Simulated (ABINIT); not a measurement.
**Ru: optical-spectrum calculation (part 1 of 2)**

- system: Ru (P6₃/mmc, 2 atoms in the cell)
- method: Kohn-Sham DFT of a periodic cell, LDA, PseudoDojo NC SR LDA v0.4.1 standard, no spin polarisation (ABINIT 10.8.3)

The structure derives from an entry of the Crystallography Open Database.

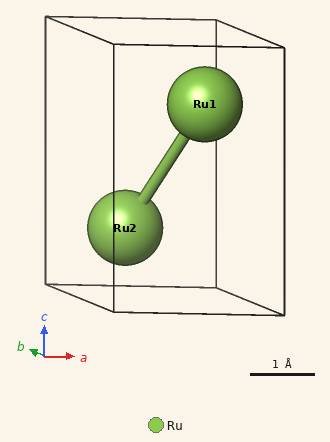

Fig. 1: The input geometry (ball-and-stick view of the cell of the calculation, seen slightly off an axis; atoms are numbered from 1 in the order of the input). An atom can appear more than once, as a periodic image. Near neighbours in the periodic cell (some may lie outside the picture): Ru has 12 Ru at 2.65 to 2.71 Å.

**The input**
```
# Datasets
ndtset 3

# Pseudopotentials
pp_dirpath "./"
pseudos "Ru.upf"

# Structure
acell 3*1.0
rprim
     5.1132209480     0.0000000000     0.0000000000
    -2.5566104740     4.4281792362     0.0000000000
     0.0000000000     0.0000000000     8.0916182930
ntypat 1
znucl 44
natom 2
typat 1 1
xred
            2/3            1/3            3/4
            1/3            2/3            1/4

# Plane-wave basis
ecut 35.0

# k points
ngkpt 18 18 10
nshiftk 1
shiftk 0.0 0.0 0.5
istwfk *1

# Exchange and correlation
ixc 7

# Bands and occupations
occopt 6
tsmear 0.136 eV

# SCF cycle
nstep 80

# Output
iomode 3
prteig 0
prtebands 0

# Dataset 1: ground state
nband1 20
tolvrs1 1.0e-12
prtden1 1
prtwf1 0
kptopt1 1

# Dataset 2: empty bands at fixed density
iscf2 -3
getden2 1
nband2 28
nbdbuf2 4
tolwfr2 1.0e-12
nstep2 120
prtden2 0
kptopt2 1

# Dataset 3: wave functions and velocity matrix elements in the full zone
optdriver3 8
wfk_task3 "wfk_optics_fullbz"
getwfk3 2
nband3 24
kptopt3 1
prtevk3 1
inclvkb3 2
```

**File optic.abi**
```
&FILES
 ddkfile_1 = 'runo_DS3_1_EVK.nc',
 ddkfile_2 = 'runo_DS3_2_EVK.nc',
 ddkfile_3 = 'runo_DS3_3_EVK.nc',
 wfkfile = 'runo_DS3_WFK.nc'
/
&PARAMETERS
 broadening = 0.007350,
 domega = 0.002,
 maxomega = 0.8,
 scissor = 0.000000,
 tolerance = 0.002
/
&COMPUTATIONS
 num_lin_comp = 2,
 lin_comp = 11,33,
 num_nonlin_comp = 0
/
```

Machine: 4 threads of Arm Neoverse V1, 24 GiB of memory available, shared host.

Launched with:
```bash
mpirun --bind-to none -np 4 abinit run.abi > log 2>&1
optic optic.abi > optic.log 2>&1
```

**Log**
```
.Version 10.8.3 of ABINIT
 DATASET    1 : space group P6_3/m m c (#194); Bravais hP (primitive hexag.)
================================================================================
 Values of the parameters that define the memory need for DATASET  1.
     intxc =       0    ionmov =       0      iscf =       7    lmnmax =       6
     lnmax =       6     mgfft =      45  mpssoang =       3    mqgrid =    3001
     natom =       2  nloc_mem =       1    nspden =       1   nspinor =       1
    nsppol =       1      nsym =      24    n1xccc =    2501    ntypat =       1
    occopt =       6   xclevel =       1
       mpw =        1830          nfft =       40500          nkpt =         185
================================================================================
================================================================================

 DATASET    2 : space group P6_3/m m c (#194); Bravais hP (primitive hexag.)
================================================================================
 Values of the parameters that define the memory need for DATASET  2.
     intxc =       0    ionmov =       0      iscf =      -3    lmnmax =       6
     lnmax =       6     mgfft =      45  mpssoang =       3    mqgrid =    3001
     natom =       2  nloc_mem =       1    nspden =       1   nspinor =       1
    nsppol =       1      nsym =      24    n1xccc =    2501    ntypat =       1
    occopt =       6   xclevel =       1
       mpw =        1830          nfft =       40500          nkpt =         185
================================================================================
================================================================================

 DATASET    3 : space group P6_3/m m c (#194); Bravais hP (primitive hexag.)
================================================================================
 Values of the parameters that define the memory need for DATASET  3.
     intxc =       0    ionmov =       0      iscf =       7    lmnmax =       6
     lnmax =       6     mgfft =      45  mpssoang =       3    mqgrid =    3001
     natom =       2  nloc_mem =       1    nspden =       1   nspinor =       1
    nsppol =       1      nsym =      24    n1xccc =    2501    ntypat =       1
    occopt =       6   xclevel =       1
       mpw =        1830          nfft =       40500          nkpt =         185
================================================================================
================================================================================

--------------------------------------------------------------------------------
------------- Echo of variables that govern the present computation ------------
--------------------------------------------------------------------------------
 -outvars: echo values of preprocessed input variables --------
            acell      1.0000000000E+00  1.0000000000E+00  1.0000000000E+00 Bohr
              amu      1.01070000E+02
             ecut      3.50000000E+01 Hartree
           getden1          0
           getden2          1
           getden3          0
           getwfk1          0
           getwfk2          0
           getwfk3          2
             iscf1          7
             iscf2         -3
             iscf3          7
              ixc           7
           jdtset        1    2    3
                       outvar_i_n : Printing only first  50 k-points.
         kptrlatt       18    0    0      0   18    0      0    0   10
          kptrlen      8.09161829E+01
            natom           2
            nband1         20
            nband2         28
            nband3         24
           nbdbuf1          0
           nbdbuf2          4
           nbdbuf3          0
           ndtset           3
            ngfft          30      30      45
             nkpt         185
            nstep1         80
            nstep2        120
            nstep3         80
             nsym          24
           ntypat           1
                       prtocc : prtvol=0, do not print more k-points.
                       prtocc : prtvol=0, do not print more k-points.
                       prtocc : prtvol=0, do not print more k-points.
           occopt           6
        optdriver1          0
        optdriver2          0
        optdriver3          8
           prtden1          1
           prtden2          0
           prtden3          1
        prtebands           0
           prteig           0
           prtevk1          0
           prtevk2          0
           prtevk3          1
            prtwf1          0
            prtwf2          1
            prtwf3          1
            rprim      5.1132209480E+00  0.0000000000E+00  0.0000000000E+00
                      -2.5566104740E+00  4.4281792362E+00  0.0000000000E+00
                       0.0000000000E+00  0.0000000000E+00  8.0916182930E+00
           shiftk      0.00000000E+00  0.00000000E+00  5.00000000E-01
          spgroup         194
           tolvrs1     1.00000000E-12
           tolvrs2     0.00000000E+00
           tolvrs3     0.00000000E+00
           tolwfr1     0.00000000E+00
           tolwfr2     1.00000000E-12
           tolwfr3     0.00000000E+00
           tsmear      4.99790782E-03 Hartree
            typat      1  1
         wfk_task1          0
         wfk_task2          0
         wfk_task3          7
                       outvars : Printing only first  50 k-points.
           xangst      1.3528999991E+00  7.8109717867E-01  3.2114249978E+00
                      -5.0067357633E-17  1.5621943573E+00  1.0704749993E+00
            xcart      2.5566104740E+00  1.4760597454E+00  6.0687137198E+00
                      -9.4613593774E-17  2.9521194908E+00  2.0229045733E+00
             xred      6.6666666667E-01  3.3333333333E-01  7.5000000000E-01
                       3.3333333333E-01  6.6666666667E-01  2.5000000000E-01
            znucl       44.00000

================================================================================

 chkinp: Checking input parameters for consistency, jdtset=   1.

 chkinp: Checking input parameters for consistency, jdtset=   2.

 chkinp: Checking input parameters for consistency, jdtset=   3.

================================================================================
== DATASET  1 ==================================================================

--- !DatasetInfo
iteration_state: {dtset: 1, }
dimensions: {natom: 2, nkpt: 185, mband: 20, nsppol: 1, nspinor: 1, nspden: 1, mpw: 1830, }
cutoff_energies: {ecut:  35.0, pawecutdg:  -1.0, }
electrons: {nelect:   3.20000000E+01, charge:   0.00000000E+00, occopt:   6.00000000E+00, tsmear:   4.99790782E-03, }
meta: {optdriver: 0, ionmov: 0, optcell: 0, iscf: 7, paral_kgb: 0, }
...

 Exchange-correlation functional for the present dataset will be:
  LDA: Perdew-Wang 92 LSD fit to Ceperley-Alder data - ixc=7
  J.P.Perdew and Y.Wang, PRB 45, 13244 (1992)

 Real(R)+Recip(G) space primitive vectors, cartesian coordinates (Bohr,Bohr^-1):
 R(1)=  5.1132209  0.0000000  0.0000000  G(1)=  0.1955714  0.1129132  0.0000000
 R(2)= -2.5566105  4.4281792  0.0000000  G(2)=  0.0000000  0.2258265  0.0000000
 R(3)=  0.0000000  0.0000000  8.0916183  G(3)=  0.0000000  0.0000000  0.1235847
 Unit cell volume ucvol=  1.8321252E+02 bohr^3
 Angles (23,13,12)=  9.00000000E+01  9.00000000E+01  1.20000000E+02 degrees

 getcut: wavevector=  0.0000  0.0000  0.0000  ngfft=  30  30  45
         ecut(hartree)=     35.000   => boxcut(ratio)=   2.04182

--- Pseudopotential description ------------------------------------------------
- pspini: atom type   1  psp file is ./Ru.upf
  44.00000  16.00000  180309                  znucl, zion, pspdat
12 -1012 2 -1 1548                            pspcod,pspxc,lmax,lloc,mmax
     nproj     2     2     2

   1.29951929E+03                                ecore*ucvol(ha*bohr**3)
--------------------------------------------------------------------------------

================================================================================

--- !BeginCycle
iteration_state: {dtset: 1, }
solver: {iscf: 7, nstep: 80, nline: 4, wfoptalg: 0, }
tolerances: {tolvrs: 1.00E-12, }
...

     iter   Etot(hartree)      deltaE(h)  residm     vres2
 ETOT  1  -202.06959847877    -2.021E+02 4.597E-01 2.256E+02
 ETOT  2  -202.21227330479    -1.427E-01 7.512E-02 1.515E+02
 ETOT  3  -202.26199247157    -4.972E-02 8.343E-03 2.526E-02
 ETOT  4  -202.26202566303    -3.319E-05 5.857E-03 1.440E-04
 ETOT  5  -202.26202578592    -1.229E-07 1.852E-03 2.479E-05
 ETOT  6  -202.26202579403    -8.112E-09 1.105E-03 2.977E-07
 ETOT  7  -202.26202579414    -1.105E-10 2.986E-04 4.526E-10
 ETOT  8  -202.26202579414    -6.821E-13 2.084E-04 4.446E-11
 ETOT  9  -202.26202579415    -1.108E-12 6.541E-05 1.595E-13

 At SCF step    9       vres2   =  1.59E-13 < tolvrs=  1.00E-12 =>converged.

 Cartesian components of stress tensor (hartree/bohr^3)
  sigma(1 1)=  4.99472500E-04  sigma(3 2)=  0.00000000E+00
  sigma(2 2)=  4.99472499E-04  sigma(3 1)=  0.00000000E+00
  sigma(3 3)=  5.64956964E-04  sigma(2 1)=  0.00000000E+00

--- !ResultsGS
iteration_state: {dtset: 1, }
comment   : Summary of ground state results
lattice_vectors:
- [  5.1132209,   0.0000000,   0.0000000, ]
- [ -2.5566105,   4.4281792,   0.0000000, ]
- [  0.0000000,   0.0000000,   8.0916183, ]
lattice_lengths: [   5.11322,    5.11322,    8.09162, ]
lattice_angles: [ 90.000,  90.000, 120.000, ] # degrees, (23, 13, 12)
lattice_volume:   1.8321252E+02
convergence: {deltae: -1.108E-12, res2:  1.595E-13, residm:  6.541E-05, diffor: null, }
etotal    :  -2.02262026E+02
entropy   :   0.00000000E+00
fermie    :   6.37719446E-01
cartesian_stress_tensor: # hartree/bohr^3
- [  4.99472500E-04,   0.00000000E+00,   0.00000000E+00, ]
- [  0.00000000E+00,   4.99472499E-04,   0.00000000E+00, ]
- [  0.00000000E+00,   0.00000000E+00,   5.64956964E-04, ]
pressure_GPa:  -1.5337E+01
xred      :
- [  6.6667E-01,   3.3333E-01,   7.5000E-01, Ru]
- [  3.3333E-01,   6.6667E-01,   2.5000E-01, Ru]
cartesian_forces: # hartree/bohr
- [ -5.26604512E-29,  -2.73631731E-28,   1.36302461E-25, ]
- [  5.26604512E-29,   2.73631731E-28,  -1.36302461E-25, ]
force_length_stats: {min:   1.36302745E-25, max:   1.36302745E-25, mean:   1.36302745E-25, }
...

 Integrated electronic density in atomic spheres:
```
